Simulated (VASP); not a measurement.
# How the atoms of EuCd₂P₂ vibrate

EuCd₂P₂, trigonal, space group P3̄m1 (No. 164); a = 4.239 Å and c = 6.825 Å. The arrows show how the atoms move in three of the vibrations at the zone centre; half a period later all arrows turn round. Modes computed with LDA in VASP (9 × 9 × 6 k-points), at the computed lattice constants.

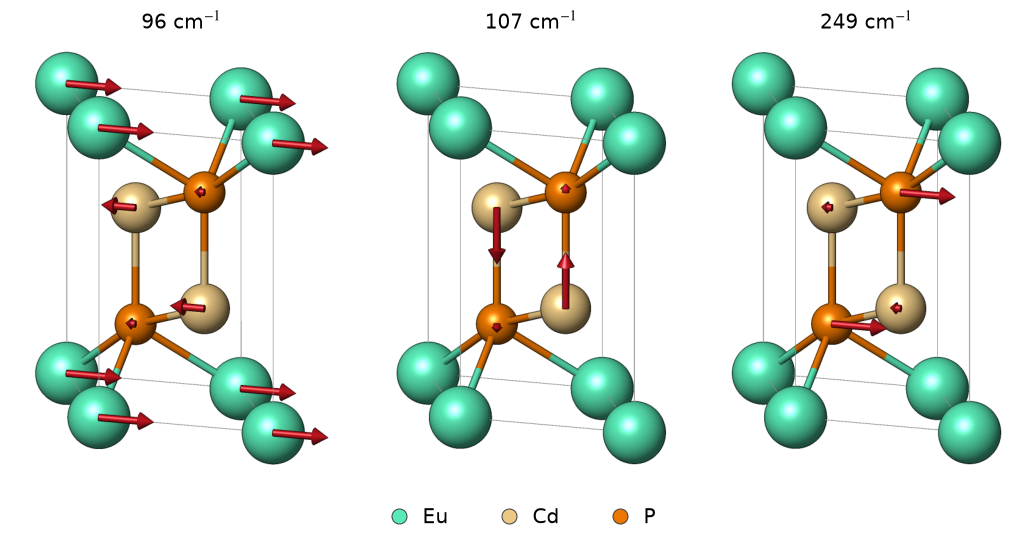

The mode at 96 cm⁻¹ is twofold, so the motion can also point elsewhere; in it Eu has 63 % of the kinetic energy. The mode at 107 cm⁻¹: the Eu atom stays at rest and the Cd atoms and the P atoms move. The mode at 249 cm⁻¹ is twofold, so the motion can also point elsewhere; in it P has 85 % of the kinetic energy.

The run is spin-polarised.

Cost of the run (VASP, finite displacements, LDA, spin-polarised, EuCd2P2, 5 atoms, k-mesh 9×9×6, cutoff 450 eV): 13 min of wall time on 8 MPI ranks of Intel Xeon 6975P-C (Granite Rapids), shared host.
